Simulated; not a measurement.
Single-point calculation of InP

The run: single-point calculation of InP (8 atoms in the cell). Method and program: DFT, PBEsol, plane waves, PAW, no spin polarisation.

The structure derives from a Materials Project entry.

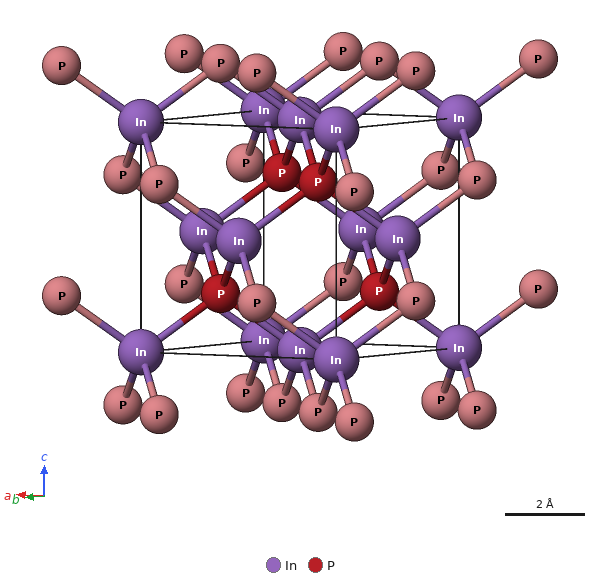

*The structure as given in the input (ball-and-stick view of the cell of the calculation, seen at an oblique angle; neighbours outside the cell are drawn fainter).*

**Input**
```yaml
crystal:
  lattice:
    - [5.8785152741, 0.0, 0.0]
    - [0.0, -5.8785152741, 0.0]
    - [0.0, 0.0, -5.8785152741]
  atoms:
    - { symbol: In, position: [0.0, 1.0, 1.0] }
    - { symbol: In, position: [0.5, 0.5, 1.0] }
    - { symbol: In, position: [0.5, 1.0, 0.5] }
    - { symbol: In, position: [0.0, 0.5, 0.5] }
    - { symbol: P, position: [0.25, 0.25, 0.25] }
    - { symbol: P, position: [0.75, 0.75, 0.25] }
    - { symbol: P, position: [0.75, 0.25, 0.75] }
    - { symbol: P, position: [0.25, 0.75, 0.75] }
basis:
  ecutwfc: 420
kpoints:
  mp_grid: { grid: [3, 3, 3] }
hamiltonian:
  xc: pbesol
scf:
  occupations: { method: cold, width: 0.3 }
output:
  forces: true
  eigenvalues: true
  stress: true
```

Launch command:
```bash
dft run input.yaml --threads 1 --pin off --max-ram 2560MiB --backend cpu --events-out ev --progress --plain --runs-dir out
```

**Log**
```
Engine: dft, aarch64-unknown-linux-gnu
Pseudopotentials: kind: paw
Pseudopotential: In, paw, valence charge 13, recommended cutoff 420 eV (normal), In.paw
Pseudopotential: P, paw, valence charge 5, recommended cutoff 420 eV (normal), P.paw
Functional definition: PBEsol
  exchange = pbesol_x
  correlation = pbesol_c
Crystal: 8 atoms, lattice volume = 203.144 Å³
Basis set: ecut = 420 eV, 3911 PW (Γ), exchange–correlation on 80×80×80 points (8 copies of the dense FFT grid, shifted against one another)
Bands: 44, of which v1, the nominal top of the filled ones, is band 36 counted from 1 (35 counted from 0)
Symmetry: 96 space group operations
Space group: F-43m (ITA 216), of the structure as read, at distance tolerance 5.9e-5 Å
k-points: 4 of 27 (time reversal used)
Non-local potential: In, projectors of the file, l = 0: 2, l = 1: 2, l = 2: 2, l = 3: 2
Non-local potential: P, projectors of the file, l = 0: 2, l = 1: 2, l = 2: 2
PAW form: soft (Blöchl's): semilocal exchange-correlation on the pseudo side does not see the compensation charge
PAW frozen core: In, regenerated for the run's functional, and the local potential with it (the file was generated under x = pbe(κ = 0.804, μ = 0.2195149727645171), c = pbe(β = 0.06672455060314922))
PAW frozen core: P, regenerated for the run's functional, and the local potential with it (the file was generated under x = pbe(κ = 0.804, μ = 0.2195149727645171), c = pbe(β = 0.06672455060314922))
PAW one-centre angular grid: In, 590 points (default); XC on 64 Gauss nodes
PAW one-centre angular grid: P, 110 points (default); XC on 64 Gauss nodes
Initial density: superposition of atomic densities (neutral atoms: chi_scale 0, normalization atom), corrected by the library's trained network
Initial wavefunctions: pseudopotential atomic-orbital guess
Functional: x = pbesol(κ = 0.804, μ = 0.12345679012345678), c = pbesol(β = 0.046)
SCF iter   1: F=—  HF=-25063.423171 eV  |F-HF|=—  |Δ(HF+E_count)|=         —  Δρ=5.35e-3  dr2=9.39e-2  ethr=1.77e-3  ⟨swp⟩=7.0  Hψ=710  notcnv=0
preconditioner: auto → Resta (q_TF=auto, 2.295 Å⁻¹)  ε∞=3.8  [insulator: Δε(μ)=0.524 eV  Ē_g=13.156 eV  σ=0.300 eV  W_gap=0.86  n_scr=32 (ndim 8)  ℏωp=22.1 eV  f_vac=0.023  D(μ)=0.24/eV (n_scr^D=0)  ε∞_Penn≈3.8]
SCF iter   2: F=—  HF=-25063.397216 eV  |F-HF|=—  |Δ(HF+E_count)|=   2.60e-2  S|Δr|=    0.00e0  Δρ=2.15e-3  dr2=1.62e-2  ethr=1.30e-4  ⟨swp⟩=2.0  Hψ=248  notcnv=0
SCF iter   3: F=—  HF=-25063.393508 eV  |F-HF|=—  |Δ(HF+E_count)|=   3.71e-3  S|Δr|=    0.00e0  Δρ=4.81e-4  dr2=7.16e-4  ethr=2.25e-5  ⟨swp⟩=2.2  Hψ=257  notcnv=0
SCF iter   4: F=—  HF=-25063.393886 eV  |F-HF|=—  |Δ(HF+E_count)|=   3.78e-4  S|Δr|=    0.00e0  Δρ=1.47e-4  dr2=6.57e-5  ethr=9.94e-7  ⟨swp⟩=2.5  Hψ=299  notcnv=0
SCF iter   5: F=—  HF=-25063.393897 eV  |F-HF|=—  |Δ(HF+E_count)|=   1.16e-5  S|Δr|=    0.00e0  Δρ=3.75e-5  dr2=3.23e-6  ethr=9.13e-8  ⟨swp⟩=2.0  Hψ=312  notcnv=0
SCF iter   6: F=-25063.393904 eV  HF=-25063.393904 eV  |F-HF|=1.02e-7  |Δ(HF+E_count)|=   6.45e-6  S|Δr|=    0.00e0  Δρ=6.65e-6  dr2=7.94e-8  ethr=1.39e-10  ⟨swp⟩=10.0  Hψ=969  notcnv=0
WARN: on these k-points the computed levels leave a gap of 0.5654 eV at the electron count, 1.9 widths of the cold smearing (0.3000 eV); against the step filling of these same bands (every level under the gap full, every level over it empty) smearing changes F+E_penalty+E_count by +6.938 meV and its σ→0 estimate by +0.697 meV; at least one of the two is larger in size than the energy tolerance (0.100 meV). If the cell is an insulator that change is an error of the smearing, and at this level, at the top of the filled bands, its shear elastic constants, zone-centre phonons and relaxations answer as a metal's: set scf.occupations.method: fixed, or keep cold smearing and run again at narrower and narrower scf.occupations.width until the report's smeared_filling.levels[].level_is reads stationary_minimum; where that run still warns of electron_count_residual, narrow to the width which that warning names. If it is a metal, the k-points are too few for this width: use a denser kpoints.mp_grid (more points in kpoints.list, where the deck types one)
SCF 1 converged in 6 iterations: F = -25063.393904 eV  dr2 = 7.94e-8
  greatest PAW one-centre occupation: 0.981 electrons in one spin orbital (limit 2), on the In atom at site 3 (counted from 0), in its partial waves of l = 2
SCF converged after 6 iterations
Stability not checked: this state was not tested for a lower state beside it, because cold or Methfessel-Paxton smearing, or corrected tetrahedra, fill the levels in a way that the test cannot read (fill_not_monotonic; see scf.lower_state_search)
Free energy (F): -25063.393904 eV
Harris-Foulkes:  -25063.393904 eV  (|F-HF|=1.02e-7)
Internal energy: -25063.412627 eV  (E = F + TS)
E sigma→0 (E₀):  -25063.400145 eV
Entropy (-TS):   0.018723 eV (2.340 meV/atom)
Fermi energy:    6.987059 eV
Step filling:    the computed levels leave a gap of 0.5654 eV = 1.9 smearing widths at the electron count; against every level under it full and every level over it empty, smearing changes F+E_penalty+E_count by +6.938 meV and its σ→0 estimate by +0.697 meV
--- Per-component energies (eV) ---
  E_band       = -222.056656
  E_kinetic    = 1253.716042
  E_local      = -5618.032915  (includes V_loc(G=0)·N_el)
  E_nonlocal   = 1611.074719
  E_hartree    = 2209.455821
  E_xc         = -1096.122675
  E_vxc        = -640.256302  (∫ρ·V_xc dr)
  E_paw        = -18556.347183  (= ΣΔE_a)
  E_vpaw       = -1247.474489  (= ΣTr[D̂ρ^β])
  E_aug_tail   = 0.000116  (compensation charges beyond the density's cutoff)
  E_ewald      = -4868.284547
  E_core_change = 1.127994  (= ΣΔE_core)
  E_smearing   = 0.018723  (= −TS)
  E_closure    = -0.000000  (closes the sum)
  Σ components = -25063.393904   (vs F -25063.393904, Δ=0.00e0)
--- Forces (eV/Å), atoms counted from 1 ---
  atom   1  In    -0.00000000     0.00000000     0.00000000
  atom   2  In    -0.00000000    -0.00000000     0.00000000
  atom   3  In    -0.00000000    -0.00000000     0.00000000
  atom   4  In    -0.00000000    -0.00000000     0.00000000
  atom   5  P     -0.00000000     0.00000000    -0.00000000
  atom   6  P     -0.00000000     0.00000000     0.00000000
  atom   7  P      0.00000000     0.00000000     0.00000000
  atom   8  P     -0.00000000     0.00000000    -0.00000000
  max |Σ_I F_I| component: 3.96e-16 eV/Å
--- Stress (GPa, compression-positive) ---
       -0.046753       0.000000       0.000000
        0.000000      -0.046753      -0.000000
        0.000000       0.000000      -0.046753
  P = ⅓ Tr σ = -0.0468 GPa (-0.468 kbar)
--- Band table (eV) ---
  k-point 0: bands = ["-7.5444", "-7.5444", "-7.5444", "-7.3628", "-7.3628", "-7.3628", "-7.2631", "-7.2631", "-7.2631", "-7.2600", "-7.2600", "-7.2600", "-7.2600", "-7.2600", "-7.2600", "-7.2123", "-7.2123", "-7.1778", "-7.1778", "-7.1778", "-4.6969", "-2.3233", "-2.3233", "-2.3233", "1.0101", "1.0101", "1.0101", "4.4654", "4.4654", "4.4654", "4.4654", "4.4654", "4.4654", "6.7882", "6.7882", "6.7882", "7.3536", "8.4313", "8.4313", "8.4313", "8.9515", "8.9515", "8.9515", "10.7942"]
  k-point 1: bands = ["-7.5206", "-7.5206", "-7.5053", "-7.4160", "-7.3380", "-7.3380", "-7.2919", "-7.2919", "-7.2866", "-7.2866", "-7.2677", "-7.2677", "-7.2489", "-7.2407", "-7.2407", "-7.2230", "-7.2037", "-7.1909", "-7.1909", "-7.1864", "-4.2831", "-3.2021", "-2.2644", "-2.2644", "1.1196", "1.1196", "2.3102", "3.9710", "3.9710", "3.9925", "3.9925", "4.6002", "4.8867", "4.8867", "5.9701", "5.9701", "8.7256", "9.3480", "9.5356", "9.8007", "9.9613", "9.9614", "10.3200", "10.3200"]
  k-point 2: bands = ["-7.5026", "-7.4921", "-7.4921", "-7.4335", "-7.3361", "-7.3306", "-7.3094", "-7.3094", "-7.3030", "-7.2911", "-7.2911", "-7.2847", "-7.2318", "-7.2318", "-7.2266", "-7.2175", "-7.2050", "-7.2006", "-7.1944", "-7.1944", "-3.9034", "-2.9518", "-2.9518", "-2.4707", "1.2913", "1.8773", "1.8773", "3.3522", "3.3832", "4.0681", "4.0681", "5.0659", "5.0659", "5.0756", "5.1175", "6.3450", "9.2943", "9.3800", "10.2571", "10.2571", "10.4661", "10.4661", "11.1387", "11.5216"]
  k-point 3: bands = ["-7.4870", "-7.4870", "-7.4870", "-7.4520", "-7.3311", "-7.3311", "-7.3165", "-7.3165", "-7.3165", "-7.3067", "-7.3067", "-7.3067", "-7.2165", "-7.2165", "-7.2165", "-7.2056", "-7.2056", "-7.1959", "-7.1959", "-7.1959", "-3.5801", "-2.8603", "-2.8603", "-2.8603", "1.2927", "1.2927", "1.2927", "2.1988", "4.6052", "4.6052", "4.6052", "5.3967", "5.3967", "5.3967", "6.0104", "6.0104", "8.3224", "9.2742", "9.2742", "9.2742", "11.0771", "11.0771", "11.0771", "11.5714"]
```

**Summary**

```tsv
quantity	value
outcome	converged
space group (tolerance 0.01 Å)	F-43m (216)
electrons treated	72
free energy	−25063.3939 eV
Fermi energy	6.987 eV
gap on the k-point mesh	0.57 eV
pressure	−0.05 GPa
largest force (length of the vector)	under 0.001 eV/Å
hardware	1 thread of Arm Neoverse V1, 24 GiB of memory available, shared host
wall time	3.6 s
peak memory	0.34 GiB
```

**Notes**

Settings chosen away from the usual ones: kpoints.mp_grid.grid set to [3, 3, 3] (from [6, 6, 6]); scf.occupations.method set to cold (from gaussian); scf.occupations.width set to 0.3 (from 0.01). These settings are looser than, or depart from, a standard set-up, so the numbers are not reference values for this system.
